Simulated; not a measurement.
# Geometry relaxation, with input and output: MoTe2 (part 1 of 2)

System: MoTe2 (P6₃/mmc, 6 atoms in the cell).
Method: DFT LDA, scalar-relativistic, plane waves, PAW, PAW set soft_1, no spin polarisation.

The structure derives from an entry of the Crystallography Open Database.

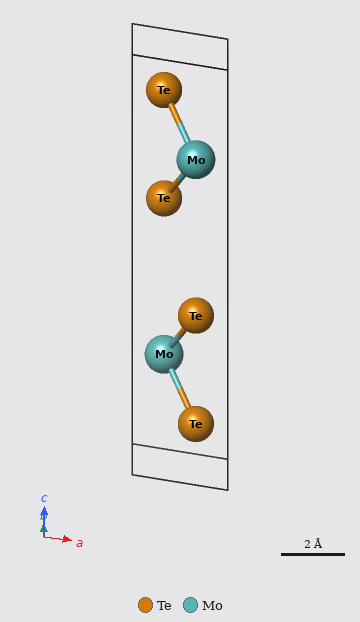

Figure 1. The structure as given in the input (ball-and-stick view of the cell of the calculation, seen at an oblique angle).

### Summary

```json
{"quantity": "outcome", "value": "converged"}
{"quantity": "space group (tolerance 0.01 Å)", "value": "P6₃/mmc (194)"}
{"quantity": "electrons treated", "value": "92"}
{"quantity": "free energy", "value": "−36996.6079 eV"}
{"quantity": "Fermi energy", "value": "13.235 eV"}
{"quantity": "gap on the k-point mesh", "value": "0.72 eV"}
{"quantity": "pressure", "value": "0.03 GPa"}
{"quantity": "final volume", "value": "143.77 Å³"}
{"quantity": "largest force (length of the vector) at the end", "value": "0.005 eV/Å"}
{"quantity": "final cell", "value": "a = 3.472 Å, b = 3.472 Å, c = 13.771 Å, α = 90.00°, β = 90.00°, γ = 120.00°"}
{"quantity": "hardware", "value": "4 threads of AMD EPYC (Zen 3), 32 GiB of memory available, shared host"}
{"quantity": "wall time", "value": "17 s (CPU time 61 s)"}
{"quantity": "peak memory", "value": "0.63 GiB"}
```

### Remarks

The program warns: the PAW datasets were made with another functional.

### Input file
```yaml
crystal:
  lattice:
    - [3.5181997508, 0.0, 0.0]
    - [-1.7590998754, 3.0468503597, 0.0]
    - [0.0, 0.0, 13.9736]
  atoms:
    - { symbol: Te, position: [0.3333333333, 0.6666666667, 0.621] }
    - { symbol: Te, position: [0.6666666667, 0.3333333333, 0.121] }
    - { symbol: Te, position: [0.3333333333, 0.6666666667, 0.879] }
    - { symbol: Te, position: [0.6666666667, 0.3333333333, 0.379] }
    - { symbol: Mo, position: [0.3333333333, 0.6666666667, 0.25] }
    - { symbol: Mo, position: [0.6666666667, 0.3333333333, 0.75] }
basis:
  ecutwfc: 420
kpoints:
  mp_grid: { grid: [9, 9, 2] }
hamiltonian:
  xc: lda
  pseudopotentials: { kind: paw, paw: { folder: soft_1 } }
scf:
  occupations: { method: gaussian, width: 0.02 }
output:
  forces: true
  stress: true
  eigenvalues: true
  write_density: true
  write_potential: true
  elf: true
  volumetric_format: npy
relax:
  adjacent_minimum: "off"
  f_tol: 0.005
  max_steps: 80
  cell: { stress_tol: 0.05 }
```

Run as:
```bash
dft run input.yaml --threads 4 --pin off --max-ram 8192MiB --backend cpu --events-out ev --progress --plain --runs-dir out
```

### Output
```
Warning: [file] the record states the generating functional pbe (its physics header spells it `PBE`), which answers neither for hamiltonian.xc's functional nor for the lda family's — results may be inconsistent (PPs are generated against a specific XC)
Warning: [file] the record states the generating functional pbe (its physics header spells it `PBE`), which answers neither for hamiltonian.xc's functional nor for the lda family's — results may be inconsistent (PPs are generated against a specific XC)
Engine: dft, x86_64-unknown-linux-gnu
Pseudopotentials: kind: paw
Pseudopotential: Te, paw, valence charge 16, recommended cutoff 420 eV (normal), [file]
Pseudopotential: Mo, paw, valence charge 14, recommended cutoff 420 eV (normal), [file]
Functional definition: SPW92
  exchange = slater_x
  correlation = pw_c
Crystal: 6 atoms, lattice volume = 149.789 Å³
Basis set: ecut = 420 eV, 2909 PW (Γ)
Bands: 56, of which v1, the nominal top of the filled ones, is band 46 counted from 1 (45 counted from 0)
Symmetry: 24 space group operations
Space group: P63/mmc (ITA 194), of the structure as read, at distance tolerance 5.3e-5 Å
k-points: 24 of 162
Non-local potential: Te, projectors of the file, l = 0: 2, l = 1: 2, l = 2: 2, l = 3: 1
Non-local potential: Mo, projectors of the file, l = 0: 3, l = 1: 2, l = 2: 2, l = 3: 1
PAW form: soft (Blöchl's): semilocal exchange-correlation on the pseudo side does not see the compensation charge
PAW frozen core: Te, regenerated for the run's functional, and the local potential with it (the file was generated under x = pbe(κ = 0.804, μ = 0.2195149727645171), c = pbe(β = 0.06672455060314922))
PAW frozen core: Mo, regenerated for the run's functional, and the local potential with it (the file was generated under x = pbe(κ = 0.804, μ = 0.2195149727645171), c = pbe(β = 0.06672455060314922))
PAW one-centre angular grid: Te, 590 points (default); XC on 64 Gauss nodes
PAW one-centre angular grid: Mo, 590 points (default); XC on 64 Gauss nodes
Initial density: superposition of atomic densities (chi_scale 0.1, normalization cell, long waves kept (reshape's long-wave potential 0.01 eV rms))
Initial wavefunctions: pseudopotential atomic-orbital guess
Functional: x = slater, c = lda
SCF iter   1: F=—  HF=-36998.304342 eV  |F-HF|=—  |Δ(HF+E_count)|=         —  Δρ=5.70e-2  dr2=7.13e0  ethr=3.10e-3  ⟨swp⟩=7.6  Hψ=5350  notcnv=0
preconditioner: auto → Resta (q_TF=auto, 2.515 Å⁻¹)  ε∞=6.3  [insulator: Δε(μ)=0.776 eV  Ē_g=7.879 eV  σ=0.020 eV  W_gap=1.00  n_scr=52 (ndim 8)  ℏωp=18.2 eV  f_vac=0.007  D(μ)=0.00/eV (n_scr^D=0)  ε∞_Penn≈6.3]
SCF iter   2: F=—  HF=-36997.010816 eV  |F-HF|=—  |Δ(HF+E_count)|=    1.29e0  Δρ=3.00e-2  dr2=1.87e0  ethr=3.10e-3  ⟨swp⟩=2.0  Hψ=1953  notcnv=0  defer=63
SCF iter   3: F=—  HF=-36996.565662 eV  |F-HF|=—  |Δ(HF+E_count)|=   4.45e-1  Δρ=3.84e-3  dr2=2.56e-2  ethr=2.04e-3  ⟨swp⟩=2.4  Hψ=1826  notcnv=0  defer=63
SCF iter   4: F=—  HF=-36996.562307 eV  |F-HF|=—  |Δ(HF+E_count)|=   3.36e-3  Δρ=1.24e-3  dr2=3.86e-3  ethr=2.78e-5  ⟨swp⟩=2.1  Hψ=2207  notcnv=0  defer=63
SCF iter   5: F=—  HF=-36996.561693 eV  |F-HF|=—  |Δ(HF+E_count)|=   6.14e-4  Δρ=2.74e-4  dr2=2.05e-4  ethr=4.20e-6  ⟨swp⟩=2.0  Hψ=1756  notcnv=0  defer=63
SCF iter   6: F=—  HF=-36996.561694 eV  |F-HF|=—  |Δ(HF+E_count)|=   1.55e-6  Δρ=1.14e-4  dr2=3.77e-5  ethr=2.23e-7  ⟨swp⟩=2.4  Hψ=1616  notcnv=0  defer=63
SCF iter   7: F=—  HF=-36996.561691 eV  |F-HF|=—  |Δ(HF+E_count)|=   3.74e-6  Δρ=2.04e-5  dr2=7.40e-7  ethr=4.09e-8  ⟨swp⟩=2.1  Hψ=1525  notcnv=0  defer=63
SCF iter   8: F=—  HF=-36996.561691 eV  |F-HF|=—  |Δ(HF+E_count)|=   1.32e-7  Δρ=8.66e-6  dr2=1.84e-7  ethr=1.09e-10  ⟨swp⟩=16.8  Hψ=10809  notcnv=0
SCF iter   9: F=-36996.561691 eV  HF=-36996.561691 eV  |F-HF|=6.69e-10  |Δ(HF+E_count)|=   1.76e-8  Δρ=1.81e-6  dr2=4.78e-9  ethr=1.09e-10  ⟨swp⟩=8.0  Hψ=7701  notcnv=0
SCF 1 converged in 9 iterations: F = -36996.561691 eV  dr2 = 4.78e-9
  greatest PAW one-centre occupation: 0.999 electrons in one spin orbital (limit 2), on the Te atom at site 2 (counted from 0), in its partial waves of l = 2
relax step   1: F+E_penalty+E_count = -36996.56169070 eV  Δ(F+E_penalty+E_count) = +0.000e0 eV  max|allowed force component| = 2.939e-1 eV/Å  Δτ_max = 0.0000 Å  P = -3.027 GPa  Ω = 149.789 Å³  (9 SCF iters, dr2 threshold 1.00e-7 eV, accepted)
Crystal: 6 atoms, lattice volume = 133.928 Å³
Basis set: ecut = 420 eV, 2661 PW (Γ)
Initial density: handed on by an earlier stage of this run
Initial wavefunctions: those handed on with the density
iter 1 solved again at ethr=1.81e-4 eV; its pass at ethr=3.10e-3 eV (dr2=1.67e-1 eV) is discarded
SCF iter   1: F=—  HF=-36996.424820 eV  |F-HF|=—  |Δ(HF+E_count)|=         —  Δρ=5.51e-3  dr2=1.70e-1  ethr=1.81e-4  ⟨swp⟩=2.0  Hψ=6434  notcnv=0
preconditioner: auto → Resta (q_TF=auto, 2.563 Å⁻¹)  ε∞=6.8  [insulator: Δε(μ)=0.655 eV  Ē_g=8.018 eV  σ=0.020 eV  W_gap=1.00  n_scr=52 (ndim 8)  ℏωp=19.3 eV  f_vac=0.004  D(μ)=0.00/eV (n_scr^D=0)  ε∞_Penn≈6.8]
SCF iter   2: F=—  HF=-36996.406058 eV  |F-HF|=—  |Δ(HF+E_count)|=   1.88e-2  Δρ=2.74e-3  dr2=4.16e-2  ethr=1.81e-4  ⟨swp⟩=2.2  Hψ=1572  notcnv=0
SCF iter   3: F=—  HF=-36996.400507 eV  |F-HF|=—  |Δ(HF+E_count)|=   5.55e-3  Δρ=6.40e-4  dr2=6.19e-4  ethr=4.52e-5  ⟨swp⟩=3.2  Hψ=2046  notcnv=0
SCF iter   4: F=—  HF=-36996.400475 eV  |F-HF|=—  |Δ(HF+E_count)|=   3.21e-5  Δρ=1.47e-4  dr2=5.88e-5  ethr=6.72e-7  ⟨swp⟩=2.1  Hψ=1857  notcnv=0
SCF iter   5: F=—  HF=-36996.400464 eV  |F-HF|=—  |Δ(HF+E_count)|=   1.08e-5  Δρ=3.31e-5  dr2=1.72e-6  ethr=6.39e-8  ⟨swp⟩=2.0  Hψ=1668  notcnv=0
SCF iter   6: F=-36996.400464 eV  HF=-36996.400464 eV  |F-HF|=4.58e-8  |Δ(HF+E_count)|=   6.43e-9  Δρ=9.75e-6  dr2=2.07e-7  ethr=6.52e-10  ⟨swp⟩=11.2  Hψ=9904  notcnv=0
SCF 2 converged in 6 iterations: F = -36996.400464 eV  dr2 = 2.07e-7
relax step   2: F+E_penalty+E_count = -36996.40046399 eV  Δ(F+E_penalty+E_count) = +1.612e-1 eV  max|allowed force component| = 5.728e-1 eV/Å  Δτ_max = 0.0380 Å  P = +7.522 GPa  Ω = 133.928 Å³  energy of the carried Pulay correction = +4.806e-3 eV  (6 SCF iters, dr2 threshold 6.00e-7 eV, rejected (line search))
Crystal: 6 atoms, lattice volume = 145.002 Å³
Basis set: ecut = 420 eV, 2825 PW (Γ)
iter 1 solved again at ethr=1.04e-4 eV; its pass at ethr=3.10e-3 eV (dr2=9.55e-2 eV) is discarded
SCF iter   1: F=—  HF=-36996.622798 eV  |F-HF|=—  |Δ(HF+E_count)|=         —  Δρ=4.06e-3  dr2=1.02e-1  ethr=1.04e-4  ⟨swp⟩=3.1  Hψ=6853  notcnv=0
preconditioner: auto → Resta (q_TF=auto, 2.529 Å⁻¹)  ε∞=6.9  [insulator: Δε(μ)=0.762 eV  Ē_g=7.628 eV  σ=0.020 eV  W_gap=1.00  n_scr=52 (ndim 8)  ℏωp=18.5 eV  f_vac=0.014  D(μ)=0.00/eV (n_scr^D=0)  ε∞_Penn≈6.9]
SCF iter   2: F=—  HF=-36996.611370 eV  |F-HF|=—  |Δ(HF+E_count)|=   1.14e-2  Δρ=2.67e-3  dr2=1.49e-2  ethr=1.04e-4  ⟨swp⟩=3.0  Hψ=1882  notcnv=0
SCF iter   3: F=—  HF=-36996.609077 eV  |F-HF|=—  |Δ(HF+E_count)|=   2.29e-3  Δρ=1.21e-3  dr2=6.20e-3  ethr=1.62e-5  ⟨swp⟩=2.0  Hψ=1869  notcnv=0
SCF iter   4: F=—  HF=-36996.608208 eV  |F-HF|=—  |Δ(HF+E_count)|=   8.70e-4  Δρ=3.79e-4  dr2=2.28e-4  ethr=6.74e-6  ⟨swp⟩=2.0  Hψ=1875  notcnv=0
SCF iter   5: F=—  HF=-36996.608177 eV  |F-HF|=—  |Δ(HF+E_count)|=   3.03e-5  Δρ=7.01e-5  dr2=9.89e-6  ethr=2.48e-7  ⟨swp⟩=2.1  Hψ=1866  notcnv=0
SCF iter   6: F=—  HF=-36996.608173 eV  |F-HF|=—  |Δ(HF+E_count)|=   4.93e-6  Δρ=1.89e-5  dr2=6.02e-7  ethr=1.08e-8  ⟨swp⟩=2.8  Hψ=2286  notcnv=0
SCF iter   7: F=—  HF=-36996.608174 eV  |F-HF|=—  |Δ(HF+E_count)|=   1.04e-6  Δρ=5.31e-6  dr2=4.16e-8  ethr=6.54e-10  ⟨swp⟩=2.3  Hψ=2287  notcnv=0
SCF iter   8: F=—  HF=-36996.608174 eV  |F-HF|=—  |Δ(HF+E_count)|=   1.17e-8  Δρ=1.59e-6  dr2=4.21e-9  ethr=4.52e-11  ⟨swp⟩=2.5  Hψ=2081  notcnv=0
SCF iter   9: F=—  HF=-36996.608174 eV  |F-HF|=—  |Δ(HF+E_count)|=  9.60e-10  Δρ=5.32e-7  dr2=3.98e-10  ethr=4.57e-12  ⟨swp⟩=2.2  Hψ=2223  notcnv=0
SCF iter  10: F=-36996.608174 eV  HF=-36996.608174 eV  |F-HF|=2.18e-11  |Δ(HF+E_count)|=  5.82e-11  Δρ=1.27e-7  dr2=2.07e-11  ethr=1.00e-12  ⟨swp⟩=6.7  Hψ=6407  notcnv=0
SCF 3 converged in 10 iterations: F = -36996.608174 eV  dr2 = 2.07e-11
relax step   3: F+E_penalty+E_count = -36996.60817359 eV  Δ(F+E_penalty+E_count) = -4.648e-2 eV  max|allowed force component| = 2.407e-2 eV/Å  Δτ_max = 0.0113 Å  P = -0.399 GPa  Ω = 145.002 Å³  energy of the carried Pulay correction = +1.358e-3 eV  (10 SCF iters, accepted)
Crystal: 6 atoms, lattice volume = 143.770 Å³
Basis set: ecut = 420 eV, 2813 PW (Γ)
iter 1 solved again at ethr=6.47e-7 eV; its pass at ethr=3.10e-3 eV (dr2=5.95e-4 eV) is discarded
SCF iter   1: F=—  HF=-36996.609673 eV  |F-HF|=—  |Δ(HF+E_count)|=         —  Δρ=5.76e-4  dr2=4.55e-4  ethr=6.47e-7  ⟨swp⟩=3.0  Hψ=6718  notcnv=0
preconditioner: auto → Resta (q_TF=auto, 2.533 Å⁻¹)  ε∞=6.9  [insulator: Δε(μ)=0.719 eV  Ē_g=7.652 eV  σ=0.020 eV  W_gap=1.00  n_scr=52 (ndim 8)  ℏωp=18.6 eV  f_vac=0.010  D(μ)=0.00/eV (n_scr^D=0)  ε∞_Penn≈6.9]
SCF iter   2: F=—  HF=-36996.609576 eV  |F-HF|=—  |Δ(HF+E_count)|=   9.70e-5  Δρ=2.99e-4  dr2=1.53e-4  ethr=4.95e-7  ⟨swp⟩=2.3  Hψ=1745  notcnv=0
SCF iter   3: F=—  HF=-36996.609555 eV  |F-HF|=—  |Δ(HF+E_count)|=   2.05e-5  Δρ=1.69e-4  dr2=7.86e-5  ethr=1.66e-7  ⟨swp⟩=3.0  Hψ=2376  notcnv=0
SCF iter   4: F=—  HF=-36996.609545 eV  |F-HF|=—  |Δ(HF+E_count)|=   1.00e-5  Δρ=4.53e-5  dr2=4.43e-6  ethr=8.55e-8  ⟨swp⟩=2.0  Hψ=1486  notcnv=0
SCF iter   5: F=-36996.609545 eV  HF=-36996.609545 eV  |F-HF|=6.06e-8  |Δ(HF+E_count)|=   6.23e-7  Δρ=1.11e-5  dr2=3.59e-7  ethr=5.14e-10  ⟨swp⟩=8.9  Hψ=9141  notcnv=0
SCF 4 converged in 5 iterations: F = -36996.609545 eV  dr2 = 3.59e-7
relax step   4: F+E_penalty+E_count = -36996.60954466 eV  Δ(F+E_penalty+E_count) = -1.371e-3 eV  max|allowed force component| = 4.924e-3 eV/Å  Δτ_max = 0.0092 Å  P = +0.030 GPa  Ω = 143.770 Å³  energy of the carried Pulay correction = +1.720e-3 eV  (5 SCF iters, dr2 threshold 4.73e-7 eV, accepted)
Initial wavefunctions: pseudopotential atomic-orbital guess (no wavefunctions were taken with the density)
iter 1 solved again at ethr=4.85e-7 eV; its pass at ethr=3.10e-3 eV (dr2=4.46e-4 eV) is discarded
SCF iter   1: F=—  HF=-36996.607853 eV  |F-HF|=—  |Δ(HF+E_count)|=         —  Δρ=5.62e-5  dr2=1.40e-6  ethr=4.85e-7  ⟨swp⟩=3.2  Hψ=9039  notcnv=0
preconditioner: auto → Resta (q_TF=auto, 2.533 Å⁻¹)  ε∞=6.9  [insulator: Δε(μ)=0.720 eV  Ē_g=7.650 eV  σ=0.020 eV  W_gap=1.00  n_scr=52 (ndim 8)  ℏωp=18.6 eV  f_vac=0.011  D(μ)=0.00/eV (n_scr^D=0)  ε∞_Penn≈6.9]
SCF iter   2: F=—  HF=-36996.607853 eV  |F-HF|=—  |Δ(HF+E_count)|=   7.66e-8  Δρ=2.76e-5  dr2=3.71e-7  ethr=1.53e-9  ⟨swp⟩=2.0  Hψ=2398  notcnv=0
SCF iter   3: F=—  HF=-36996.607853 eV  |F-HF|=—  |Δ(HF+E_count)|=   1.11e-9  Δρ=5.18e-6  dr2=4.12e-8  ethr=4.03e-10  ⟨swp⟩=2.0  Hψ=1855  notcnv=0
SCF iter   4: F=—  HF=-36996.607853 eV  |F-HF|=—  |Δ(HF+E_count)|=   6.26e-9  Δρ=1.46e-6  dr2=6.30e-9  ethr=4.48e-11  ⟨swp⟩=2.0  Hψ=1655  notcnv=0
SCF iter   5: F=—  HF=-36996.607853 eV  |F-HF|=—  |Δ(HF+E_count)|=  9.39e-10  Δρ=1.41e-6  dr2=7.94e-9  ethr=6.84e-12  ⟨swp⟩=2.5  Hψ=1805  notcnv=0
SCF iter   6: F=—  HF=-36996.607853 eV  |F-HF|=—  |Δ(HF+E_count)|=  8.80e-10  Δρ=3.66e-7  dr2=1.65e-10  ethr=6.84e-12  ⟨swp⟩=2.0  Hψ=1475  notcnv=0
SCF iter   7: F=-36996.607853 eV  HF=-36996.607853 eV  |F-HF|=0.00e0  |Δ(HF+E_count)|=  5.09e-11  Δρ=4.93e-8  dr2=3.37e-12  ethr=1.00e-12  ⟨swp⟩=6.0  Hψ=5710  notcnv=0
SCF 5 converged in 7 iterations: F = -36996.607853 eV  dr2 = 3.37e-12
relax step   5: F+E_penalty+E_count = -36996.60785326 eV  Δ(F+E_penalty+E_count) = +1.691e-3 eV  max|allowed force component| = 4.733e-3 eV/Å  Δτ_max = 0.0000 Å  P = +0.028 GPa  Ω = 143.770 Å³  stress off target by 4.32e-2 GPa  SCF on the basis re-selected at this cell (its energy is not comparable with the rows above)  (7 SCF iters)
```

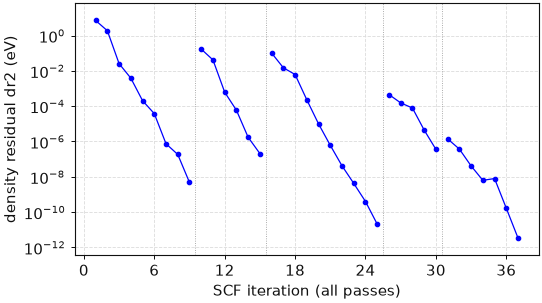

Figure 2. Convergence of the self-consistent field: density residual dr2 against the SCF iteration. The dotted lines part the SCF passes of the relaxation: geometry steps, rejected trials and re-solves on a re-selected basis. The 5 passes take 5 to 10 iterations each, 37 in all.

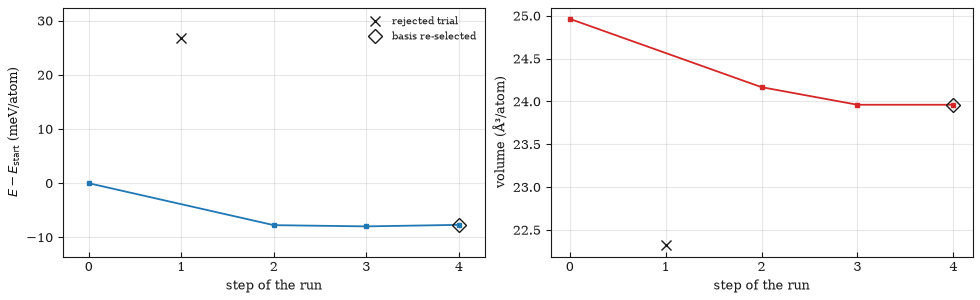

Figure 3. Progress of the relaxation, step by step (the first geometry is step 0 here and step 1 in the log).
